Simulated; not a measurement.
# TiO₂ splits light in two

Anatase (TiO₂), space group I4₁/amd (No. 141); a = 3.784 Å and c = 9.515 Å. The response was computed with LDA, for independent particles, on a mesh of 10 × 10 × 10 k-points.

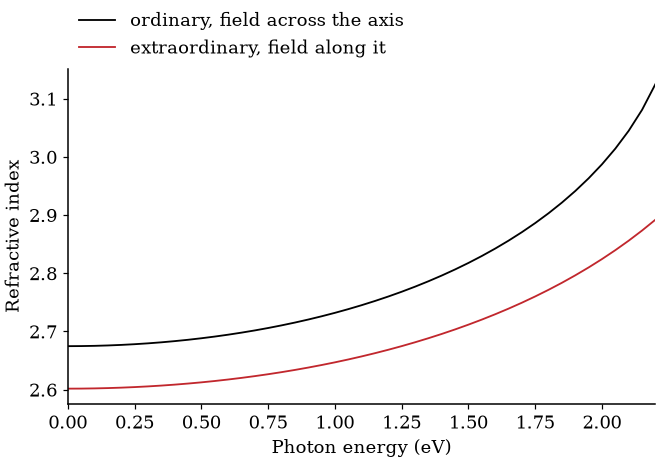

| photon energy (eV) | ordinary | extraordinary | difference |
| --- | --- | --- | --- |
| 0 | 2.675 | 2.602 | −0.073 |
| 1 | 2.732 | 2.647 | −0.085 |
| 2 | 2.987 | 2.824 | −0.163 |

In this calculation the crystal is optically negative below the gap: light polarised along the optic axis sees the lower index, and the difference far below the gap is −0.073. At 2.2 eV, just below the smallest vertical gap on the mesh of 2.37 eV, it is −0.233. Local fields are left out. They act differently on the two directions and can change the difference.

Weak waves in the curves can still stem from the k-mesh. Excitons, which would raise the index near the gap, are left out. The smallest gap of all, 2.06 eV on the mesh, is indirect; the weak absorption that sets in there needs phonons and is missing here. Since LDA tends to underestimate gaps, a measured index is probably lower.

Run time: 62 s on 4 threads of AMD EPYC 7R43 (Zen 3), shared host (SCF and optical response, LDA, TiO2, 6 atoms, k-mesh 8×8×8, cutoff 420 eV, dense mesh 10×10×10).
